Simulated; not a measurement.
# BN: energy and stress against strain, part 2 of 2

Aim: for BN, strain the cell along the Voigt pattern (1, -1, 0, 0, 0, 0).

DFT PBE, scalar-relativistic, plane waves, PAW. The steps go on from the part before.

## Step 8: At ε = 0.0400

Contents of input.yaml:

```yaml
crystal:
  lattice:
    - [2.6041513725, 0.0, 0.0]
    - [-1.3020756863, 2.0817796097, 0.0]
    - [0.0, 0.0, 6.6612]
  atoms:
    - { symbol: B, position: [0.3333333333, 0.6666666667, 0.25] }
    - { symbol: B, position: [0.6666666667, 0.3333333333, 0.75] }
    - { symbol: "N", position: [0.3333333333, 0.6666666667, 0.75] }
    - { symbol: "N", position: [0.6666666667, 0.3333333333, 0.25] }
basis:
  ecutwfc: 420
kpoints:
  mp_grid: { grid: [12, 12, 4] }
hamiltonian:
  xc: pbe
scf:
  occupations: { method: gaussian, width: 0.05 }
output:
  forces: true
  stress: true
  eigenvalues: true
```

Run with:

```console
dft run input.yaml --threads 1 --pin off --max-ram 2560MiB --backend cpu --events-out ev --progress --plain --runs-dir out
```

Log, cut to the lines that bear on the results:

```text
[...]
SCF converged after 6 iterations
Free energy (F): -1084.536436 eV
[...]
E sigma→0 (E₀):  -1084.536436 eV
Fermi energy:    6.850660 eV
[...]
--- Forces (eV/Å), atoms counted from 1 ---
  atom   1  B      0.00000000    -1.23336609     0.00000000
  atom   2  B     -0.00000000     1.23336609     0.00000000
  atom   3  N      0.00000000    -1.24794281     0.00000000
  atom   4  N     -0.00000000     1.24794281     0.00000000
[...]
--- Stress (GPa, compression-positive) ---
      -23.538658      -0.000000       0.000000
       -0.000000      36.712684       0.000000
        0.000000       0.000000       2.849211
  P = ⅓ Tr σ = 5.3411 GPa (53.411 kbar)
--- Band table (eV; the first three rows and the last of 129) ---
  k-point 0: bands = ["-13.0875", "-12.8010", "-1.4871", "0.6021", "3.3091", "3.3480", "3.5198", "3.5587", "9.9334", "14.9982", "15.5022", "15.5030"]
[...]
```

Run time: 3.5 s. Hardware: 1 thread of Arm Neoverse V1, shared host; peak memory 0.32 GiB.

## Step 9: Point ε = -0.0300

input.yaml: that of step 8 with these lines changed.

```diff
@@ -2,4 +2,4 @@
   lattice:
-    - [2.6041513725, 0.0, 0.0]
-    - [-1.3020756863, 2.0817796097, 0.0]
+    - [2.4288719532, 0.0, 0.0]
+    - [-1.2144359766, 2.2335760396, 0.0]
     - [0.0, 0.0, 6.6612]
@@ -22 +22,5 @@
   eigenvalues: true
+  write_density: true
+  write_potential: true
+  elf: true
+  volumetric_format: npy
```

Run with:

```console
dft run input.yaml --threads 1 --pin off --max-ram 2560MiB --backend cpu --events-out ev --progress --plain --runs-dir out
```

Log, cut to the lines that bear on the results:

```text
Warning: RAYON_NUM_THREADS=1 ignored (pool sized by the plan → 1); use --threads N
[...]
Pseudopotentials: kind: paw
Pseudopotential: B, paw, valence charge 3, recommended cutoff 420 eV (normal), B.paw
Pseudopotential: N, paw, valence charge 5, recommended cutoff 420 eV (normal), N.paw
Functional definition: PBE
[...]
Crystal: 4 atoms, lattice volume = 36.137 Å³
Basis set: ecut = 420 eV, 693 PW (Γ), exchange–correlation on 36×36×90 points (8 copies of the dense FFT grid, shifted against one another)
Bands: 12, of which v1, the nominal top of the filled ones, is band 8 counted from 1 (7 counted from 0)
Symmetry: 8 space group operations
Space group: Cmcm (ITA 63), of the structure as read, at distance tolerance 3.3e-5 Å
k-points: 129 of 576
[...]
SCF iter   1: F=—  HF=-1084.655318 eV  |F-HF|=—  |Δ(HF+E_count)|=         —  Δρ=1.63e-3  dr2=2.97e-4  ethr=1.77e-3  ⟨swp⟩=6.7  Hψ=9615  notcnv=0
[...]
SCF iter   6: F=-1084.656788 eV  HF=-1084.656788 eV  |F-HF|=6.08e-10  |Δ(HF+E_count)|=   1.11e-8  Δρ=7.96e-7  dr2=8.33e-11  ethr=5.11e-11  ⟨swp⟩=5.2  Hψ=8885  notcnv=0
[...]
SCF converged after 6 iterations
Free energy (F): -1084.656788 eV
[...]
E sigma→0 (E₀):  -1084.656788 eV
Fermi energy:    6.775705 eV
[...]
--- Forces (eV/Å), atoms counted from 1 ---
  atom   1  B     -0.00000000     0.65179495     0.00000000
  atom   2  B      0.00000000    -0.65179495     0.00000000
  atom   3  N     -0.00000000     0.66150527     0.00000000
  atom   4  N      0.00000000    -0.66150527     0.00000000
[...]
--- Stress (GPa, compression-positive) ---
       27.568354      -0.000000       0.000000
       -0.000000     -17.240035       0.000000
        0.000000       0.000000       2.839671
  P = ⅓ Tr σ = 4.3893 GPa (43.893 kbar)
--- Band table (eV; the first three rows and the last of 129) ---
  k-point 0: bands = ["-13.0850", "-12.7982", "-1.4869", "0.6038", "3.2155", "3.2578", "3.5912", "3.6244", "9.9334", "14.9478", "14.9931", "15.5180"]
[...]
```

Wall time 4.5 s (1 thread of Arm Neoverse V1, shared host); peak memory 0.32 GiB.

The maps below are laid out on this run's own conventional cell (a, b, c = 2.429, 4.467, 6.661 Å).

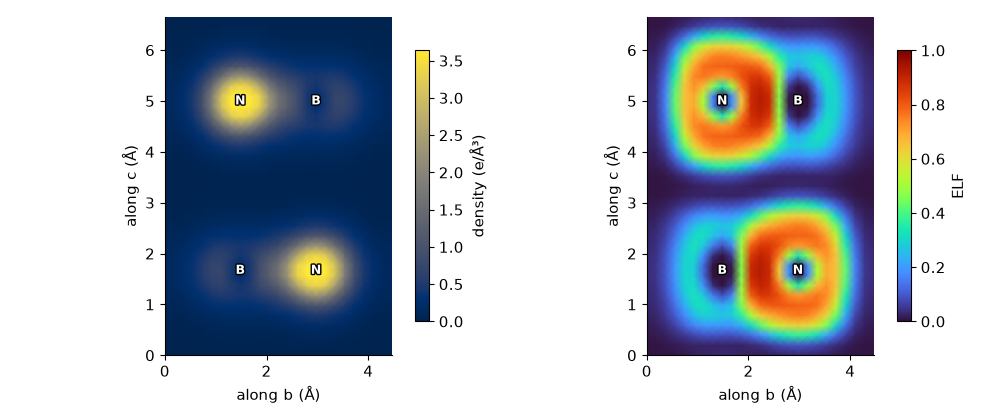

Density (left) and ELF (right) in a lattice plane of the grid's cell (edges 4.47 and 6.66 Å, at 0.000 of the third edge), which holds B and N. Only atoms in the plane are labelled. Both are smooth fields of the valence electrons: close to the nuclei they are not physical.

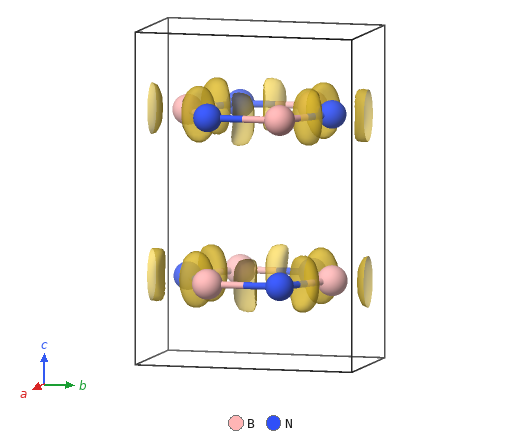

Surface of ELF = 0.85, drawn in one cell.

Outside the cores ELF peaks at 0.92 on the N–B line, 0.7 Å from N.

## Step 10: At ε = 0.0200

input.yaml: that of step 9 with these lines changed.

```diff
@@ -2,4 +2,4 @@
   lattice:
-    - [2.4288719532, 0.0, 0.0]
-    - [-1.2144359766, 2.2335760396, 0.0]
+    - [2.5540715384, 0.0, 0.0]
+    - [-1.2770357692, 2.1251500182, 0.0]
     - [0.0, 0.0, 6.6612]
@@ -22,5 +22 @@
   eigenvalues: true
-  write_density: true
-  write_potential: true
-  elf: true
-  volumetric_format: npy
```

Run with:

```console
dft run input.yaml --threads 1 --pin off --max-ram 2560MiB --backend cpu --events-out ev --progress --plain --runs-dir out
```

Log, cut to the lines that bear on the results:

```text
[...]
SCF converged after 6 iterations
Free energy (F): -1084.741442 eV
[...]
E sigma→0 (E₀):  -1084.741442 eV
Fermi energy:    6.846869 eV
[...]
--- Forces (eV/Å), atoms counted from 1 ---
  atom   1  B      0.00000000    -0.55537144     0.00000000
  atom   2  B      0.00000000     0.55537144     0.00000000
  atom   3  N      0.00000000    -0.56242679     0.00000000
  atom   4  N      0.00000000     0.56242679     0.00000000
[...]
--- Stress (GPa, compression-positive) ---
      -10.689511       0.000000       0.000000
        0.000000      19.297067       0.000000
        0.000000       0.000000       2.841156
  P = ⅓ Tr σ = 3.8162 GPa (38.162 kbar)
--- Band table (eV; the first three rows and the last of 129) ---
  k-point 0: bands = ["-13.0820", "-12.7949", "-1.4869", "0.6048", "3.3176", "3.3549", "3.4648", "3.4999", "9.9491", "14.9931", "15.8757", "15.9976"]
[...]
```

It took 3.5 s on 1 thread of Arm Neoverse V1, shared host; peak memory 0.32 GiB.

## Step 11: ε = -0.0100

input.yaml: that of step 10 with these lines changed.

```diff
@@ -2,4 +2,4 @@
   lattice:
-    - [2.5540715384, 0.0, 0.0]
-    - [-1.2770357692, 2.1251500182, 0.0]
+    - [2.4789517873, 0.0, 0.0]
+    - [-1.2394758937, 2.190205631, 0.0]
     - [0.0, 0.0, 6.6612]
```

Run with:

```console
dft run input.yaml --threads 1 --pin off --max-ram 2560MiB --backend cpu --events-out ev --progress --plain --runs-dir out
```

Log, cut to the lines that bear on the results:

```text
[...]
SCF converged after 6 iterations
Free energy (F): -1084.792507 eV
[...]
E sigma→0 (E₀):  -1084.792507 eV
Fermi energy:    6.824523 eV
[...]
--- Forces (eV/Å), atoms counted from 1 ---
  atom   1  B     -0.00000000     0.23889968     0.00000000
  atom   2  B      0.00000000    -0.23889968     0.00000000
  atom   3  N     -0.00000000     0.24224898     0.00000000
  atom   4  N      0.00000000    -0.24224898     0.00000000
[...]
--- Stress (GPa, compression-positive) ---
       11.212677       0.000000       0.000000
        0.000000      -3.727035       0.000000
        0.000000       0.000000       2.841567
  P = ⅓ Tr σ = 3.4424 GPa (34.424 kbar)
--- Band table (eV; the first three rows and the last of 129) ---
  k-point 0: bands = ["-13.0806", "-12.7933", "-1.4869", "0.6053", "3.3334", "3.3694", "3.4379", "3.4721", "9.9536", "14.9920", "15.9104", "16.1574"]
[...]
```

It took 3.3 s on 1 thread of Arm Neoverse V1, shared host; peak memory 0.32 GiB.

## Step 12: At ε = 0.0350

input.yaml: that of step 11 with these lines changed.

```diff
@@ -2,4 +2,4 @@
   lattice:
-    - [2.4789517873, 0.0, 0.0]
-    - [-1.2394758937, 2.190205631, 0.0]
+    - [2.591631414, 0.0, 0.0]
+    - [-1.295815707, 2.0926222118, 0.0]
     - [0.0, 0.0, 6.6612]
```

Run with:

```console
dft run input.yaml --threads 1 --pin off --max-ram 2560MiB --backend cpu --events-out ev --progress --plain --runs-dir out
```

Log, cut to the lines that bear on the results:

```text
Warning: RAYON_NUM_THREADS=1 ignored (pool sized by the plan → 1); use --threads N
[...]
Pseudopotentials: kind: paw
Pseudopotential: B, paw, valence charge 3, recommended cutoff 420 eV (normal), B.paw
Pseudopotential: N, paw, valence charge 5, recommended cutoff 420 eV (normal), N.paw
Functional definition: PBE
[...]
Crystal: 4 atoms, lattice volume = 36.126 Å³
Basis set: ecut = 420 eV, 701 PW (Γ), exchange–correlation on 36×36×90 points (8 copies of the dense FFT grid, shifted against one another)
Bands: 12, of which v1, the nominal top of the filled ones, is band 8 counted from 1 (7 counted from 0)
Symmetry: 8 space group operations
Space group: Cmcm (ITA 63), of the structure as read, at distance tolerance 3.3e-5 Å
k-points: 129 of 576
[...]
SCF iter   1: F=—  HF=-1084.599270 eV  |F-HF|=—  |Δ(HF+E_count)|=         —  Δρ=1.76e-3  dr2=3.51e-4  ethr=1.77e-3  ⟨swp⟩=6.6  Hψ=9571  notcnv=0
[...]
SCF iter   6: F=-1084.600720 eV  HF=-1084.600720 eV  |F-HF|=5.09e-10  |Δ(HF+E_count)|=   1.20e-8  Δρ=8.55e-7  dr2=1.26e-10  ethr=6.83e-11  ⟨swp⟩=2.2  Hψ=5566  notcnv=0
[...]
SCF converged after 6 iterations
Free energy (F): -1084.600720 eV
[...]
E sigma→0 (E₀):  -1084.600720 eV
Fermi energy:    6.848943 eV
[...]
--- Forces (eV/Å), atoms counted from 1 ---
  atom   1  B     -0.00000000    -1.05091978     0.00000000
  atom   2  B      0.00000000     1.05091978    -0.00000000
  atom   3  N     -0.00000000    -1.06358123     0.00000000
  atom   4  N      0.00000000     1.06358123    -0.00000000
[...]
--- Stress (GPa, compression-positive) ---
      -20.455581      -0.000000       0.000000
       -0.000000      32.191901       0.000000
        0.000000       0.000000       2.847865
  P = ⅓ Tr σ = 4.8614 GPa (48.614 kbar)
--- Band table (eV; the first three rows and the last of 129) ---
  k-point 0: bands = ["-13.0859", "-12.7991", "-1.4870", "0.6029", "3.3060", "3.3445", "3.5085", "3.5461", "9.9378", "14.9965", "15.5922", "15.6286"]
[...]
```

It took 3.6 s on 1 thread of Arm Neoverse V1, shared host; peak memory 0.31 GiB.

## Step 13: Results of the scan

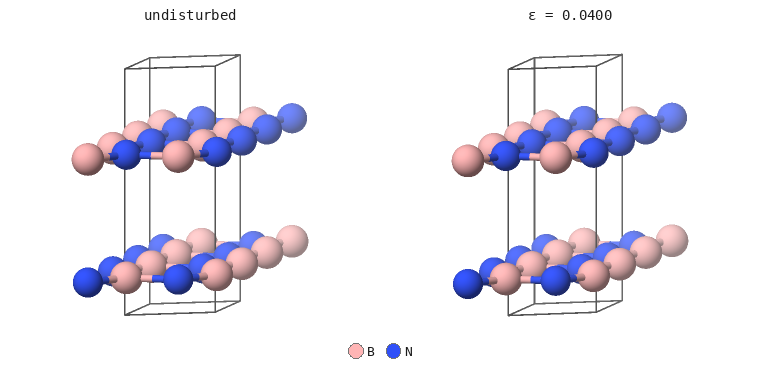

The undisturbed cell and the costliest point of the scan, at one scale, with neighbouring cells.

Collected from the runs (energy zero: the undisturbed cell):

```
      ε  ΔE (meV/atom)  stress on the pattern (GPa)  pressure (GPa)  gap on the mesh (eV)
-0.0400           67.9                       -59.79             5.2                  3.86
-0.0300           38.1                       -44.81             4.4                  3.97
-0.0200           16.9                       -29.87             3.8                  4.08
-0.0100            4.2                       -14.94             3.4                  4.19
 0.0000            0.0                         0.00             3.3                  4.29
 0.0100            4.2                        14.97             3.4                  4.23
 0.0200           17.0                        29.99             3.8                  4.16
 0.0300           38.3                        45.07             4.4                  4.10
 0.0350           52.2                        52.65             4.9                  4.07
 0.0400           68.2                        60.25             5.3                  4.04
```

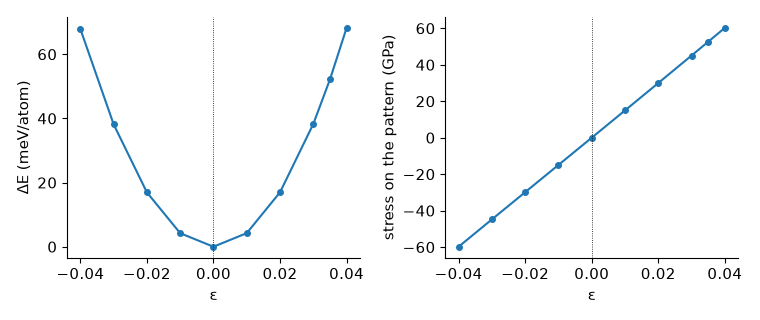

ΔE and stress on the pattern along the scan.

## Step 14: Outcome

The summary covers parts 1 to 2.

| quantity | value |
| --- | --- |
| slope of the stress at ε = 0, over ±0.0100 | 1495 GPa |

The slope of the stress at zero strain, 1495 GPa, estimates C11 + C22 − 2 C12 with clamped ions in this Cartesian frame; letting the atoms relax could not make it stiffer. The reference stands under 3.3 GPa, so this is no zero-stress constant. No sampled point lies below the undisturbed cell. The gap on the mesh stays between 3.86 and 4.29 eV.
